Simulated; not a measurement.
# C₃H₂F₆: single points with varied inputs

Aim: run C₃H₂F₆ under a spread of inputs, and see what each costs and gives.

Computed with an electronic-structure code, Gaussian basis. Level: the settings change from run to run.

### 1 The relaxed structure

An earlier PBE0-D4 in a triple-zeta def2 set relaxation fixed the geometry.

SMILES `FC(F)C(F)(F)C(F)F`, 11 atoms, charge 0, spin multiplicity 1.

Atoms are counted from 1 here; the program's logs count them from 0.

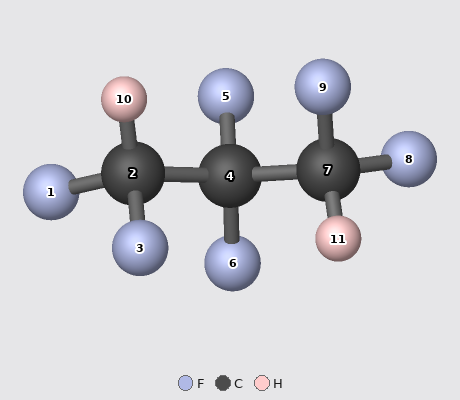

The geometry (fluorine light blue, carbon dark grey, hydrogen pink); atoms are numbered from 1 in the order of the file.

### 2 PBE0-DH/6-31++G**

Set apart from the defaults: a grid of angular degree 23, high accuracy.

The input, in.yaml:

```yaml
crystal:
  periodic: [false, false, false]
  atoms:
    - {symbol: F, position_ang: [-1.417002, 1.767648, 0.787223]}
    - {symbol: C, position_ang: [-0.252805, 1.159818, 0.519323]}
    - {symbol: F, position_ang: [0.382710, 0.908968, 1.685332]}
    - {symbol: C, position_ang: [-0.529652, -0.173899, -0.183836]}
    - {symbol: F, position_ang: [-1.060877, 0.093700, -1.389106]}
    - {symbol: F, position_ang: [-1.416822, -0.888278, 0.529663]}
    - {symbol: C, position_ang: [0.736442, -1.021607, -0.352035]}
    - {symbol: F, position_ang: [0.457631, -2.083905, -1.120388]}
    - {symbol: F, position_ang: [1.676759, -0.274361, -0.971561]}
    - {symbol: H, position_ang: [0.368637, 1.813286, -0.098591]}
    - {symbol: H, position_ang: [1.120378, -1.358470, 0.614477]}
basis:
  gaussian: {orbitals: "6-31++G**", final_grid: {core_spheres: 8, valence_spheres: 7, degree: 23}}
hamiltonian: {xc: {name: PBE0-DH}}
accuracy: high
```

Launch:

```sh
$ dft run in.yaml --threads 2 --pin off --events-out ev --progress --plain --max-ram 32768MiB --backend cpu
```

Standard output:

```text
Functional definition: PBE0-DH
  name "PBE0-DH"
  cite "Brémond & Adamo, J. Chem. Phys. 135, 024106 (2011) doi:10.1063/1.3604569"
  cite "Perdew, Burke & Ernzerhof, Phys. Rev. Lett. 77, 3865 (1996) doi:10.1103/PhysRevLett.77.3865"
  parameter a = 1/2
  parameter c = 1/8
  exchange = (1 - a)*pbe_x + a*exact_x
  correlation = (1 - c)*pbe_c + c*(mp2_os + mp2_ss)
3894 factors; integrals over basis functions are off by at most 3.2e-9 eV
mean field evaluation 1: about -19415.3623 eV, gradient 4.2e1 eV
mean field evaluation 2: about -19415.6291 eV, gradient 4.2e1 eV
mean field evaluation 4: about -19418.1891 eV, gradient 4.3e0 eV
mean field evaluation 8: about -19418.2286 eV, gradient 1.2e-1 eV
mean field evaluation 16: about -19418.2286 eV, gradient 1.5e-5 eV
mean field -19418.22858774 eV, -713.6067384514 hartree, gradient 2.3e-8 eV, S^2 0.000000; 0 other end points of the search recorded, 0 dependent functions left out
9 core orbitals not correlated: weight in the atoms' cores, before any rotation towards them, 1.000 or more for the frozen orbitals, at most 0.000 for the correlated occupied ones
reference -19418.22859156 eV, -713.6067385916 hartree; 28, 28 occupied and 146, 146 virtual orbitals, 3894 factors
second order -48.14571536 eV of doubles, -0.00000000 eV of singles
Total energy: -19424.24680598 eV, -713.8279038923 hartree
```

Wall time 14 s (2 threads of AMD EPYC 7R13, shared host); peak memory 1.2 GiB.

### 3 r2SCAN0/def2-mTZVPP

This run has a grid of angular degree 47, D3(BJ) with three-body dispersion.

Edit in.yaml of step 2 so:

```diff
@@ -15,4 +15,4 @@
 basis:
-  gaussian: {orbitals: "6-31++G**", final_grid: {core_spheres: 8, valence_spheres: 7, degree: 23}}
-hamiltonian: {xc: {name: PBE0-DH}}
-accuracy: high
+  gaussian: {orbitals: def2-mTZVPP, final_grid: {core_spheres: 20, valence_spheres: 16, degree: 47}}
+hamiltonian: {xc: {name: r2SCAN0}, dispersion: d3bjatm}
+output: {forces: true}
```

The command is unchanged.

Standard output (excerpt; [...] marks lines left out):

```text
Functional definition: r2SCAN0
  name "r2SCAN0"
  cite "Bursch, Neugebauer, Ehlert & Grimme, J. Chem. Phys. 156, 134105 (2022) doi:10.1063/5.0086040"
  cite "Furness, Kaplan, Ning, Perdew & Sun, J. Phys. Chem. Lett. 11, 8208 (2020) doi:10.1021/acs.jpclett.0c02405"
  cite "Furness, Kaplan, Ning, Perdew & Sun, J. Phys. Chem. Lett. 11, 9248 (2020) doi:10.1021/acs.jpclett.0c03077"
  parent r2scan
[...]
1646 factors; their error is unknown
[...]
mean field -19441.63044041 eV, -714.4667406745 hartree, gradient 1.5e-5 eV, S^2 0.000000; 0 other end points of the search recorded, 0 dependent functions left out
[...]
reference -19441.63044528 eV, -714.4667408536 hartree; 37, 37 occupied and 174, 174 virtual orbitals, 1646 factors
Total energy: -19441.69275203 eV, -714.4690305845 hartree
Atom 0 at    -1.417002     1.767648     0.787223 Å, force     0.091638    -0.098796    -0.011335 eV/Å
Atom 1 at    -0.252805     1.159818     0.519323 Å, force     0.073096     0.048921    -0.130522 eV/Å
Atom 2 at     0.382710     0.908968     1.685332 Å, force    -0.078660    -0.022738    -0.103128 eV/Å
Atom 3 at    -0.529652    -0.173899    -0.183836 Å, force     0.028439     0.008927     0.009846 eV/Å
Atom 4 at    -1.060877     0.093700    -1.389106 Å, force     0.055859    -0.026575     0.124225 eV/Å
Atom 5 at    -1.416822    -0.888278     0.529663 Å, force     0.092654     0.073314    -0.072784 eV/Å
Atom 6 at     0.736442    -1.021607    -0.352035 Å, force    -0.002182    -0.026573     0.155111 eV/Å
Atom 7 at     0.457631    -2.083905    -1.120388 Å, force     0.001115     0.127981     0.043542 eV/Å
Atom 8 at     1.676759    -0.274361    -0.971561 Å, force    -0.120786    -0.040047     0.033972 eV/Å
Atom 9 at     0.368637     1.813286    -0.098591 Å, force    -0.091032    -0.091435     0.097370 eV/Å
Atom 10 at     1.120378    -1.358470     0.614477 Å, force    -0.050143     0.047022    -0.146296 eV/Å
Dipole moment:     0.295683     0.093114     0.102518 e Å
```

It took 11 s on 2 threads of AMD EPYC 7R13, shared host; peak memory 0.78 GiB.

Largest force 0.162 eV/Å, dipole 1.57 D.

### 4 HF/def2-TZVP

Set apart from the defaults: high accuracy.

Edit in.yaml of step 3 so:

```diff
@@ -15,4 +15,5 @@
 basis:
-  gaussian: {orbitals: def2-mTZVPP, final_grid: {core_spheres: 20, valence_spheres: 16, degree: 47}}
-hamiltonian: {xc: {name: r2SCAN0}, dispersion: d3bjatm}
+  gaussian: {orbitals: def2-TZVP}
+hamiltonian: {xc: {name: HF}}
+accuracy: high
 output: {forces: true}
```

Launch:

```sh
$ dft run in.yaml --threads 2 --pin off --events-out ev --progress --plain --max-ram 32768MiB --backend cuda --devices 0, --max-vram 18GiB
```

Standard output (excerpt; [...] marks lines left out):

```text
Functional definition: HF
  name "HF"
  cite "Fock, Z. Phys. 61, 126 (1930) doi:10.1007/BF01340294"
  parent pbe
[...]
5196 factors; integrals over basis functions are off by at most 4.7e-8 eV
[...]
mean field -19366.47574499 eV, -711.7048565597 hartree, gradient 8.9e-9 eV, S^2 0.000000; 0 other end points of the search recorded, 0 dependent functions left out
[...]
reference -19366.47574499 eV, -711.7048565597 hartree; 37, 37 occupied and 254, 254 virtual orbitals, 5196 factors
Total energy: -19366.47574499 eV, -711.7048565597 hartree
Atom 0 at    -1.417002     1.767648     0.787223 Å, force     0.911875    -0.467883    -0.123654 eV/Å
Atom 1 at    -0.252805     1.159818     0.519323 Å, force    -0.137559     0.389054     0.441687 eV/Å
Atom 2 at     0.382710     0.908968     1.685332 Å, force    -0.542165     0.213389    -0.839484 eV/Å
Atom 3 at    -0.529652    -0.173899    -0.183836 Å, force    -0.654074    -0.206059    -0.226789 eV/Å
Atom 4 at    -1.060877     0.093700    -1.389106 Å, force     0.346231    -0.227985     0.964866 eV/Å
Atom 5 at    -1.416822    -0.888278     0.529663 Å, force     0.652497     0.542528    -0.618655 eV/Å
Atom 6 at     0.736442    -1.021607    -0.352035 Å, force     0.364114    -0.317655    -0.363143 eV/Å
Atom 7 at     0.457631    -2.083905    -1.120388 Å, force     0.271579     0.840581     0.534126 eV/Å
Atom 8 at     1.676759    -0.274361    -0.971561 Å, force    -0.714265    -0.609126     0.403770 eV/Å
Atom 9 at     0.368637     1.813286    -0.098591 Å, force    -0.329781    -0.309538     0.356168 eV/Å
Atom 10 at     1.120378    -1.358470     0.614477 Å, force    -0.168450     0.152694    -0.528891 eV/Å
Dipole moment:     0.337328     0.106229     0.116957 e Å
```

Run time: 26 s. Hardware: 1 × H100 (card shared with other runs) with 2 threads of AMD EPYC 7R13, shared host; peak host memory 1.4 GiB.

Largest force 1.050 eV/Å, dipole 1.79 D.

### 5 SPW92/cc-pVTZ

Set apart from the defaults: coordinates scaled by 1.25.

The input, in.yaml:

```yaml
crystal:
  periodic: [false, false, false]
  atoms:
    - {symbol: F, position_ang: [-1.771252, 2.209560, 0.984029]}
    - {symbol: C, position_ang: [-0.316006, 1.449773, 0.649154]}
    - {symbol: F, position_ang: [0.478387, 1.136210, 2.106665]}
    - {symbol: C, position_ang: [-0.662064, -0.217374, -0.229795]}
    - {symbol: F, position_ang: [-1.326096, 0.117125, -1.736383]}
    - {symbol: F, position_ang: [-1.771027, -1.110347, 0.662079]}
    - {symbol: C, position_ang: [0.920553, -1.277009, -0.440044]}
    - {symbol: F, position_ang: [0.572038, -2.604882, -1.400485]}
    - {symbol: F, position_ang: [2.095948, -0.342951, -1.214452]}
    - {symbol: H, position_ang: [0.460796, 2.266607, -0.123239]}
    - {symbol: H, position_ang: [1.400473, -1.698087, 0.768097]}
basis:
  gaussian: {orbitals: cc-pVTZ}
hamiltonian: {xc: {name: SPW92}}
output: {forces: true}
```

Launched as before.

Standard output (excerpt; [...] marks lines left out):

```text
Functional definition: SPW92
  name "SPW92"
  cite "Dirac, Proc. Camb. Phil. Soc. 26, 376 (1930) doi:10.1017/S0305004100016108"
  cite "Slater, Phys. Rev. 81, 385 (1951) doi:10.1103/PhysRev.81.385"
  cite "Perdew & Wang, Phys. Rev. B 45, 13244 (1992) doi:10.1103/PhysRevB.45.13244"
[...]
1488 factors; their error is unknown
[...]
mean field -19308.12040153 eV, -709.5603372421 hartree, gradient 1.8e-5 eV, S^2 0.000000; 0 other end points of the search recorded, 0 dependent functions left out
[...]
reference -19308.12042537 eV, -709.5603381182 hartree; 37, 37 occupied and 261, 261 virtual orbitals, 1488 factors
Total energy: -19308.12042537 eV, -709.5603381182 hartree
Atom 0 at    -1.771252     2.209560     0.984029 Å, force     5.316649    -2.890791    -1.116385 eV/Å
Atom 1 at    -0.316006     1.449773     0.649154 Å, force    -0.744968     0.772409     1.288515 eV/Å
Atom 2 at     0.478387     1.136210     2.106665 Å, force    -2.841289     0.922729    -5.072224 eV/Å
Atom 3 at    -0.662064    -0.217374    -0.229795 Å, force    -1.968693    -0.620018    -0.682539 eV/Å
Atom 4 at    -1.326096     0.117125    -1.736383 Å, force     2.353449    -1.158109     5.486185 eV/Å
Atom 5 at    -1.771027    -1.110347     0.662079 Å, force     4.027873     3.168111    -3.273719 eV/Å
Atom 6 at     0.920553    -1.277009    -0.440044 Å, force     0.655021    -0.800776    -1.319750 eV/Å
Atom 7 at     0.572038    -2.604882    -1.400485 Å, force     1.274769     4.966744     3.402383 eV/Å
Atom 8 at     2.095948    -0.342951    -1.214452 Å, force    -4.226607    -3.149102     2.621143 eV/Å
Atom 9 at     0.460796     2.266607    -0.123239 Å, force    -2.444705    -2.491255     2.550130 eV/Å
Atom 10 at     1.400473    -1.698087     0.768097 Å, force    -1.401499     1.280058    -3.883740 eV/Å
Dipole moment:     0.505301     0.159127     0.175200 e Å
```

Wall time 14 s (1 × H100 (card shared with other runs) with 2 threads of AMD EPYC 7R13, shared host); peak host memory 0.81 GiB.

Largest force 6.154 eV/Å, dipole 2.68 D.

### 6 r2SCAN/ANO-RCC-VTZP

This run has unrestricted orbitals, D3(BJ) with three-body dispersion.

The input, in.yaml:

```yaml
crystal:
  periodic: [false, false, false]
  atoms:
    - {symbol: F, position_ang: [-1.417002, 1.767648, 0.787223]}
    - {symbol: C, position_ang: [-0.252805, 1.159818, 0.519323]}
    - {symbol: F, position_ang: [0.382710, 0.908968, 1.685332]}
    - {symbol: C, position_ang: [-0.529652, -0.173899, -0.183836]}
    - {symbol: F, position_ang: [-1.060877, 0.093700, -1.389106]}
    - {symbol: F, position_ang: [-1.416822, -0.888278, 0.529663]}
    - {symbol: C, position_ang: [0.736442, -1.021607, -0.352035]}
    - {symbol: F, position_ang: [0.457631, -2.083905, -1.120388]}
    - {symbol: F, position_ang: [1.676759, -0.274361, -0.971561]}
    - {symbol: H, position_ang: [0.368637, 1.813286, -0.098591]}
    - {symbol: H, position_ang: [1.120378, -1.358470, 0.614477]}
basis:
  gaussian: {orbitals: ANO-RCC-VTZP}
magnetization: {spin_polarized: true, initial_magnetization: 0}
hamiltonian: {xc: {name: r2SCAN}, dispersion: d3bjatm}
output: {forces: true}
```

Launched as before.

Standard output (excerpt; [...] marks lines left out):

```text
Functional definition: r2SCAN
  name "r2SCAN"
  cite "Furness, Kaplan, Ning, Perdew & Sun, J. Phys. Chem. Lett. 11, 8208 (2020) doi:10.1021/acs.jpclett.0c02405"
  cite "Furness, Kaplan, Ning, Perdew & Sun, J. Phys. Chem. Lett. 11, 9248 (2020) doi:10.1021/acs.jpclett.0c03077"
  parent r2scan
[...]
2037 factors; their error is unknown
[...]
mean field -19461.03079572 eV, -715.1796905822 hartree, gradient 1.4e-5 eV, S^2 0.000000; 0 other end points of the search recorded, 0 dependent functions left out
[...]
reference -19461.03082703 eV, -715.1796917327 hartree; 37, 37 occupied and 261, 261 virtual orbitals, 2037 factors
Total energy: -19461.08646471 eV, -715.1817363800 hartree
Relativity: scalar
Atom 0 at    -1.417002     1.767648     0.787223 Å, force    -0.322164     0.133769     0.070951 eV/Å
Atom 1 at    -0.252805     1.159818     0.519323 Å, force     0.185033     0.021567    -0.377580 eV/Å
Atom 2 at     0.382710     0.908968     1.685332 Å, force     0.158887    -0.089565     0.318315 eV/Å
Atom 3 at    -0.529652    -0.173899    -0.183836 Å, force     0.294660     0.092782     0.102149 eV/Å
Atom 4 at    -1.060877     0.093700    -1.389106 Å, force    -0.139943     0.069677    -0.336636 eV/Å
Atom 5 at    -1.416822    -0.888278     0.529663 Å, force    -0.245025    -0.190976     0.203113 eV/Å
Atom 6 at     0.736442    -1.021607    -0.352035 Å, force    -0.085169     0.009885     0.412207 eV/Å
Atom 7 at     0.457631    -2.083905    -1.120388 Å, force    -0.096808    -0.265752    -0.216216 eV/Å
Atom 8 at     1.676759    -0.274361    -0.971561 Å, force     0.236422     0.214126    -0.181219 eV/Å
Atom 9 at     0.368637     1.813286    -0.098591 Å, force     0.002437     0.016845     0.002500 eV/Å
Atom 10 at     1.120378    -1.358470     0.614477 Å, force     0.011669    -0.012358     0.002415 eV/Å
Dipole moment:     0.282909     0.089091     0.098089 e Å
```

It took 22 s on 1 × H100 (card shared with other runs) with 2 threads of AMD EPYC 7R13, shared host; peak host memory 1.1 GiB.

Largest force 0.421 eV/Å, dipole 1.50 D, ⟨S²⟩ 0.000.

(Part 1 of 2 ends here.)
